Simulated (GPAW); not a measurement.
# K2S (Fm-3m): changed settings of a GW run in GPAW

Aim: change inputs of a GW run on K2S (Fm-3m) and see what moves.

Main program and level: GPAW 26.7.0; PBE and many-body steps on it, plane waves.

## 1. The structure

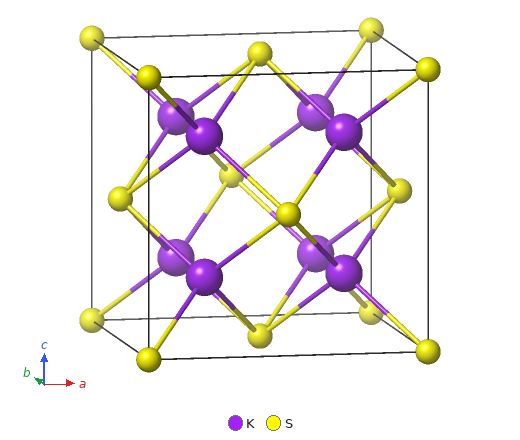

The cell as given, slightly off an axis (potassium purple, sulfur yellow). This picture shows the conventional cell, with its axes. Some periodic images of atoms are drawn too.

As a file:

```xyz
3
Lattice="0.0000 3.6955 3.6955 3.6955 0.0000 3.6955 3.6955 3.6955 0.0000" Properties=species:S:1:pos:R:3 pbc="T T T"
K     1.8477    1.8477    1.8477
K     5.5432    5.5432    5.5432
S     0.0000    0.0000    0.0000
```

The cell and positions come from the Crystallography Open Database and are kept as given unless a step says otherwise.

## 2. Base

This step: GPAW 26.7.0; G0W0 on PBE, plane waves, PAW.

G0W0 replaces the xc potential by the self-energy, built once from these orbitals. Only a window of levels is corrected, while the sums run over the empty bands that the input names.

The input, run.py:

```python
import json
import numpy as np
from gpaw.mpi import world
from gpaw.response.g0w0 import G0W0

gw = G0W0('full.gpw',
    filename='gw',
    kpts=[0, 5],
    bands=(10, 14),
    ecut=39,
    nbands=55,
    integrate_gamma='WS',
    ppa=True)
gw.calculate()
res = {mode: {k: v for k, v in r.items() if k != 'sigma_eskwn'}
       for mode, r in gw.all_results.items()}

if world.rank == 0:
    with open('result.json', 'w') as f:
        json.dump(res, f, default=lambda x: x.tolist())
```

The run is started by

```
$ mpirun -n 4 gpaw python run.py
```

Numbers of over 12 decimals in the logs are rounded to 6 here.

Output:

```text
Using integrator: PointIntegrator
FrequencyGridDescriptor(from 0.000+0.000j to 0.000+27.211j eV, 2 points)
Nonperiodic BCs:  [False False False]
Using integrator: PointIntegrator
FrequencyGridDescriptor(from 0.000+0.000j to 0.000+27.211j eV, 2 points)
Nonperiodic BCs:  [False False False]
  ___  _ _ _
 |   || | | |
 | | || | | |
 |__ ||_____|
 |___|

BZ k-points: Symmetries present (total): 48

  [... matrices ...]
64 k-points: 4 x 4 x 4 Monkhorst-Pack grid + [1/8,1/8,1/8]
8 k-points in the irreducible part of the Brillouin zone
       k-points in crystal coordinates                weights
   0:     0.00000000    0.00000000    0.00000000          1/64
   1:     0.25000000    0.25000000    0.00000000          6/64
   2:     0.25000000    0.25000000    0.25000000          8/64
   3:     0.50000000    0.25000000   -0.25000000          6/64
   4:     0.50000000    0.25000000    0.25000000         12/64
   5:     0.50000000    0.50000000    0.00000000          3/64
   6:     0.50000000    0.50000000    0.25000000         24/64
   7:     0.50000000    0.50000000    0.50000000          4/64

Distributing spins, k-points and bands (1 x 2 x 4) over 4 processes
Number of blocks: 1

Quasi particle states:
k-points (IBZ indices): [0, 5]
Band range: (10, 14)
  [... matrices ...]
Computational parameters:
Plane wave cut-off: 39 eV
Number of bands: 55
Coulomb cutoff: None
Broadening: 0.1 eV

fxc modes: GW
Kernel: RPA
Using Godby-Needs plasmon-pole approximation:
  Fitting energy: i*E0, E0 = 1.000 Hartree
Summing all q:

Calculating screened Coulomb potential
No Coulomb truncation
FrequencyGridDescriptor(from 0.000+0.000j to 0.000+27.211j eV, 2 points)
Removing empty qpoint cache files...

Calculating chi0 body with:
    Ground state adapter containing:
    Number of spins: 1
    Number of kpoints: 64
    Number of irreducible kpoints: 8
    Number of completely occupied states: 12
    Number of partially occupied states: 12
    Occupied states memory: 3.604065 M / cpu

    Linear response parametrization:
    q_c: [0.0, 0.0, 0.0]
    Number of frequency points: 2
    Planewave cutoff: 39.0
    Number of bands: 55
    Number of planewaves: 59
    Broadening (eta): 1e-06
    comm.size: 4
    kncomm.size: 4
    blockcomm.size: 1

    Memory estimate of potentially large arrays:
        chi0_wGG: 0.106232 M / cpu
Integrating chi0 body.

Symmetries of q_c:
    Direct symmetries (Uq -> q): 48
    Indirect symmetries (TUq -> q): 0
In total 48 allowed symmetries.

  [... matrices ...]
8 groups of equivalent kpoints. 87.5% reduction.

Integral kind: response function
Integrating chi0 head and wings.

Symmetries of q_c:
    Direct symmetries (Uq -> q): 48
    Indirect symmetries (TUq -> q): 0
In total 48 allowed symmetries.

  [... matrices ...]
8 groups of equivalent kpoints. 87.5% reduction.

Integral kind: response function wings

Calculating chi0 body with:
    Ground state adapter containing:
    Number of spins: 1
    Number of kpoints: 64
    Number of irreducible kpoints: 8
    Number of completely occupied states: 12
    Number of partially occupied states: 12
    Occupied states memory: 3.604065 M / cpu

    Linear response parametrization:
[... the further q-points ...]

Results:
f:      Occupation numbers
eps:     KS-eigenvalues [eV]
vxc:     KS vxc [eV]
exx:     Exact exchange [eV]
sigma:   Self-energies [eV]
dsigma:  Self-energy derivatives
Z:       Renormalization factors
qp:      QP-energies [eV]

k-point 0 (0): (0.000, 0.000, 0.000)                GW
band       f     eps     vxc     exx   sigma  dsigma       Z      qp
                                                                   GW
  10   1.000   1.224 -13.133 -16.427   2.214  -0.247   0.802   0.358
  11   1.000   1.224 -13.133 -16.427   2.214  -0.247   0.802   0.358
  12   0.000   3.819  -7.104  -3.975  -2.669  -0.168   0.856   4.213
  13   0.000   6.885  -9.325  -4.380  -2.948  -0.180   0.848   8.578

k-point 1 (5): (0.500, 0.500, 0.000)                GW
band       f     eps     vxc     exx   sigma  dsigma       Z      qp
                                                                   GW
  10   1.000   1.421 -13.719 -17.070   2.272  -0.247   0.802   0.556
  11   1.000   1.421 -13.719 -17.070   2.272  -0.247   0.802   0.556
  12   0.000   4.935  -6.284  -2.938  -2.683  -0.166   0.857   5.503
  13   0.000   6.725  -8.967  -4.421  -2.960  -0.178   0.849   8.071
```

The job ended after 17 s (4 MPI ranks of Arm Neoverse V2, shared host; peak memory 1.4 GiB).

This step gave:

| Item | Value |
| --- | --- |
| G0W0 gap on the points computed | 3.657 eV |
| least direct G0W0 gap on the computed points | 3.855 eV |
| Z at the valence top | 0.8021 |
| Z at the conduction bottom | 0.8562 |
| starting gap on the mesh | 2.399 eV |
| k of the valence top | 0.5, 0.5, 0 |
| k of the conduction bottom | 0, 0, 0 |

The gap on the mesh goes from 2.40 eV to 3.66 eV, a correction of +1.26 eV.

## 3. Treatment of q = 0

run.py: that of step 2 with these lines changed.

```diff
@@ -9,5 +9,5 @@
     bands=(10, 14),
-    ecut=39,
-    nbands=55,
-    integrate_gamma='WS',
+    ecut=52,
+    nbands=85,
+    integrate_gamma='sphere',
     ppa=True)
```

The run is started by

```
$ mpirun -n 4 gpaw python run.py
```

Output:

```text
Using integrator: PointIntegrator
FrequencyGridDescriptor(from 0.000+0.000j to 0.000+27.211j eV, 2 points)
Nonperiodic BCs:  [False False False]
Using integrator: PointIntegrator
FrequencyGridDescriptor(from 0.000+0.000j to 0.000+27.211j eV, 2 points)
Nonperiodic BCs:  [False False False]
  ___  _ _ _
 |   || | | |
 | | || | | |
 |__ ||_____|
 |___|

BZ k-points: Symmetries present (total): 48

  [... matrices ...]
64 k-points: 4 x 4 x 4 Monkhorst-Pack grid + [1/8,1/8,1/8]
8 k-points in the irreducible part of the Brillouin zone
       k-points in crystal coordinates                weights
   0:     0.00000000    0.00000000    0.00000000          1/64
   1:     0.25000000    0.25000000    0.00000000          6/64
   2:     0.25000000    0.25000000    0.25000000          8/64
[...]
6:     0.50000000    0.50000000    0.25000000         24/64
   7:     0.50000000    0.50000000    0.50000000          4/64

Distributing spins, k-points and bands (1 x 2 x 4) over 4 processes
Number of blocks: 1

Quasi particle states:
k-points (IBZ indices): [0, 5]
Band range: (10, 14)
  [... matrices ...]
Computational parameters:
Plane wave cut-off: 52 eV
Number of bands: 85
Coulomb cutoff: None
Broadening: 0.1 eV

fxc modes: GW
Kernel: RPA
Using Godby-Needs plasmon-pole approximation:
  Fitting energy: i*E0, E0 = 1.000 Hartree
Summing all q:

Calculating screened Coulomb potential
No Coulomb truncation
FrequencyGridDescriptor(from 0.000+0.000j to 0.000+27.211j eV, 2 points)
Removing empty qpoint cache files...

Calculating chi0 body with:
    Ground state adapter containing:
    Number of spins: 1
    Number of kpoints: 64
    Number of irreducible kpoints: 8
    Number of completely occupied states: 12
    Number of partially occupied states: 12
[...]
Number of frequency points: 2
    Planewave cutoff: 52.0
    Number of bands: 85
    Number of planewaves: 65
    Broadening (eta): 1e-06
    comm.size: 4
    kncomm.size: 4
    blockcomm.size: 1

    Memory estimate of potentially large arrays:
        chi0_wGG: 0.128937 M / cpu
Integrating chi0 body.

Symmetries of q_c:
    Direct symmetries (Uq -> q): 48
    Indirect symmetries (TUq -> q): 0
In total 48 allowed symmetries.

  [... matrices ...]
8 groups of equivalent kpoints. 87.5% reduction.

Integral kind: response function
Integrating chi0 head and wings.

Symmetries of q_c:
    Direct symmetries (Uq -> q): 48
    Indirect symmetries (TUq -> q): 0
In total 48 allowed symmetries.

  [... matrices ...]
8 groups of equivalent kpoints. 87.5% reduction.

Integral kind: response function wings

Calculating chi0 body with:
    Ground state adapter containing:
    Number of spins: 1
    Number of kpoints: 64
    Number of irreducible kpoints: 8
    Number of completely occupied states: 12
    Number of partially occupied states: 12
    Occupied states memory: 3.604065 M / cpu

    Linear response parametrization:
[... the further q-points ...]

Results:
f:      Occupation numbers
eps:     KS-eigenvalues [eV]
vxc:     KS vxc [eV]
exx:     Exact exchange [eV]
sigma:   Self-energies [eV]
dsigma:  Self-energy derivatives
Z:       Renormalization factors
qp:      QP-energies [eV]

k-point 0 (0): (0.000, 0.000, 0.000)                GW
band       f     eps     vxc     exx   sigma  dsigma       Z      qp
                                                                   GW
  10   1.000   1.224 -13.133 -16.427   1.932  -0.247   0.802   0.131
  11   1.000   1.224 -13.133 -16.427   1.932  -0.247   0.802   0.131
  12   0.000   3.819  -7.104  -3.975  -2.686  -0.165   0.858   4.199
[...]
k-point 1 (5): (0.500, 0.500, 0.000)                GW
band       f     eps     vxc     exx   sigma  dsigma       Z      qp
                                                                   GW
[...]
12   0.000   4.935  -6.284  -2.938  -2.697  -0.162   0.860   5.493
  13   0.000   6.725  -8.967  -4.421  -3.056  -0.176   0.850   7.992
```

Elapsed: 26 s, on 4 MPI ranks; peak memory 1.2 GiB; 1.7 min of CPU time.

This step gave:

```
G0W0 gap on the points computed              : 3.874 eV
least direct G0W0 gap on the computed points : 4.068 eV
Z at the valence top                         : 0.8019
Z at the conduction bottom                   : 0.8583
starting gap on the mesh                     : 2.399 eV
k of the valence top                         : 0.5, 0.5, 0
k of the conduction bottom                   : 0, 0, 0
```

Against G0W0 in GPAW (4×4×4 mesh, 55 bands, screening to 39 eV, Godby-Needs plasmon pole), the gap moves by +0.216 eV.

## 4. Point outside the list

run.py: that of step 3 with these lines changed.

```diff
@@ -7,3 +7,3 @@
     filename='gw',
-    kpts=[0, 5],
+    kpts=[13],
     bands=(10, 14),
@@ -11,3 +11,3 @@
     nbands=85,
-    integrate_gamma='sphere',
+    integrate_gamma='WS',
     ppa=True)
```

The run is started by

```
$ mpirun -n 4 gpaw python run.py
```

Output:

```text
Using integrator: PointIntegrator
FrequencyGridDescriptor(from 0.000+0.000j to 0.000+27.211j eV, 2 points)
Nonperiodic BCs:  [False False False]
Using integrator: PointIntegrator
FrequencyGridDescriptor(from 0.000+0.000j to 0.000+27.211j eV, 2 points)
Nonperiodic BCs:  [False False False]
  ___  _ _ _
 |   || | | |
 | | || | | |
 |__ ||_____|
 |___|

--- the script ended with ---
IndexError: index 13 is out of bounds for axis 0 with size 8
```

The job ended after 12 s (4 MPI ranks; peak memory 0.59 GiB).

The run stopped with an error after 12 s.

The program's words: IndexError: index 13 is out of bounds for axis 0 with size 8

The fault put into this input: point outside the list.

## 5. The runs together

Times are wall times on 4 MPI ranks of Arm Neoverse V2, shared host, good to a factor of about two.

```csv
run,mesh,bands,screening cutoff (eV),DFT gap (eV),gap on the mesh (eV),direct (eV),time
base,4×4×4,55,39,2.399,3.657,3.855,17 s
treatment of q = 0,4×4×4,85,52,2.399,3.874,4.068,26 s
```

## 6. Summary of results

```json
{"base": "3.657 eV", "treatment of q = 0": "3.874 eV", "known limits": "not at the basis limit"}
```

**Reading.** Treatment of q = 0: +0.216 eV against base (keys changed: ecut_chi, nbands and integrate_gamma; the shift is their joint effect). Bands and cutoff are finite, so the gap is not at the basis limit. The miss can reach some tenths of an eV and take either sign; the mesh is an error of its own. These stock PAW sets were not made for GW. In the G0W0 runs levels were corrected at 2 k points alone, so a gap called «on the mesh» is the least over those, and an edge elsewhere would be missed.

[Paths, hosts, dates, memory and timing lines, banners, echoed tables and standing remarks are left out of the program output.]

[Logs are printed without paths, hosts, clocks, repeated set-up lines and the standing remarks that a program may print on its own settings, such as how far it seeks lower states.]

[Runs of the session that timed out or met a known fault of the program may be left out.]

[Hosts, paths, dates, database ids (printed as entryN), source tags and the programs' standing remarks are cut or masked in the printed files.]
